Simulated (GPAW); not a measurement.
# CaS with and without local fields

Oldhamite (CaS) in the cubic space group Fm3̄m, a = 5.686 Å. The response was computed with LDA in GPAW, with local fields in the random-phase approximation (RPA), on a mesh of 16 × 16 × 16 k-points, with Lorentzian lines of 0.30 eV full width, widened afterwards by a Gaussian of 0.29 eV to dampen the ripples of the k-mesh.

An outer field makes the electrons answer unevenly within the cell, and that unevenness acts back on them. Leaving it out gives the dashed curve.

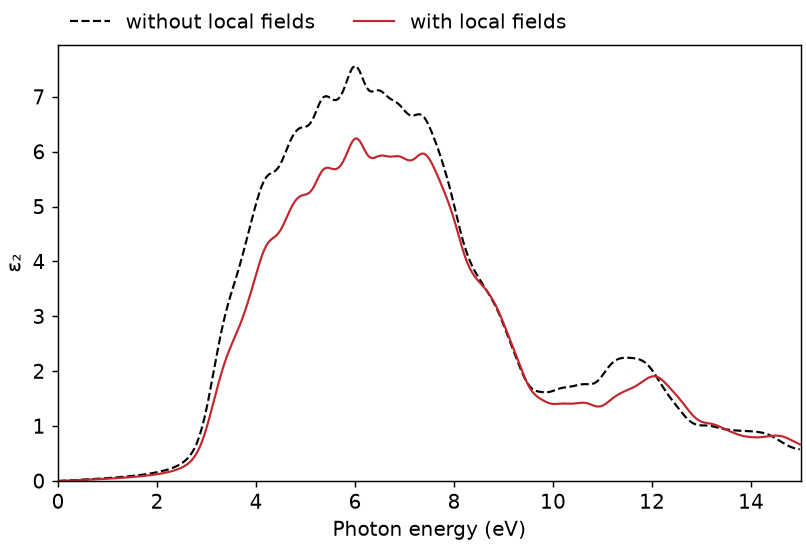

Local fields take the electrons' dielectric constant ε∞ from 5.70 to 4.98, a change of −12.6 %. Over the range shown they shrink the area under ε₂ by 14 %. The tallest peak of ε₂ stays near 6.0 eV while its height goes from 7.56 to 6.24.

Weak waves in the curves can still stem from the k-mesh. Excitons are missing, so measured absorption is stronger near its onset. The smallest gap of all, 2.16 eV on the mesh, is indirect; the weak absorption that sets in there needs phonons and is missing here. LDA as a rule gives too small gaps, so direct absorption probably starts at a higher energy in the real crystal.

Wall times in the study that this comes from, which may hold more runs than are used here (GPAW, LDA, CaS, 2 atoms, cutoff 400 eV), all on 1 thread of Arm Neoverse V1, shared host:

| run | k-mesh | local-field cutoff | wall time |
| --- | --- | --- | --- |
| SCF | 7×7×7 | – | 3.5 s |
| states at fixed density | 16×16×16 | – | 79 s |
| dielectric function | 16×16×16 | 30 eV | 12 s |

Each time is that of one step. Some steps read the files of earlier runs, which need not all be listed here.
